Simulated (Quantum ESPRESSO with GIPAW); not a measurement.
# Why F(1) and F(2) differ in the NMR of SeOF₂

SeOF₂, orthorhombic, space group Pca2₁ (No. 29). GIPAW with PBEsol, as programmed for Quantum ESPRESSO, gave the shielding tensors, after the atoms had been relaxed in the given cell. The method adds up four parts: the currents of the core electrons, of the valence electrons as smooth waves, and two corrections for what these waves miss close to the nucleus, one diamagnetic and one paramagnetic.

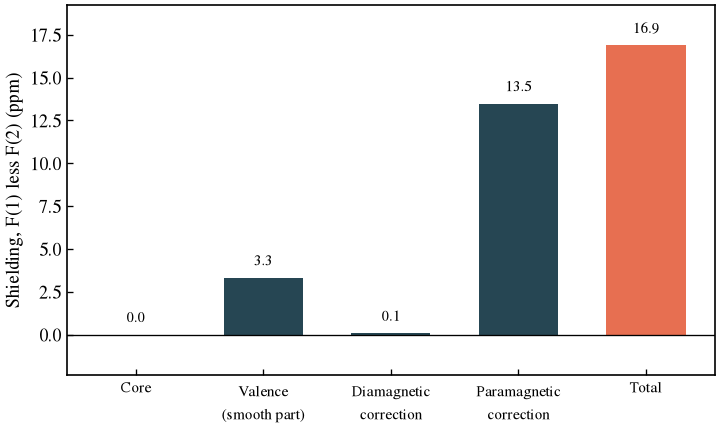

| site | neighbours | core | valence | diamagnetic corr. | paramagnetic corr. | shielding (ppm) |
| --- | --- | --- | --- | --- | --- | --- |
| F(2) | one Se at 1.75 Å | 305.8 | 47.0 | 42.3 | −340.9 | 54.2 |
| F(1) | one Se at 1.78 Å | 305.8 | 50.3 | 42.3 | −327.5 | 71.0 |

F(1) is shielded by 16.9 ppm more than F(2). Most of this, 13.5 ppm, comes from the paramagnetic correction. The core part is that of the free atom and so the same on both. Paramagnetic currents need empty states that the field can mix in, so they answer to bonding far more than diamagnetic ones do.

Values given without a source come from calculations.

Measured cost of this study's runs, whether or not they are used above (PBEsol, SeOF2, 16 atoms, k-mesh 3×2×3, cutoff 65 Ry), all on 4 MPI ranks of Arm Neoverse V1, shared host:

| program | run | wall time |
| --- | --- | --- |
| Quantum ESPRESSO's pw.x | SCF | 2.5 min |
| Quantum ESPRESSO's gipaw.x | NMR shieldings | 45 min |

Each time is that of one step. Some steps read the files of earlier runs, which need not all be listed here.

[This study's Quantum ESPRESSO runs used a patched development version (8.0dev).]
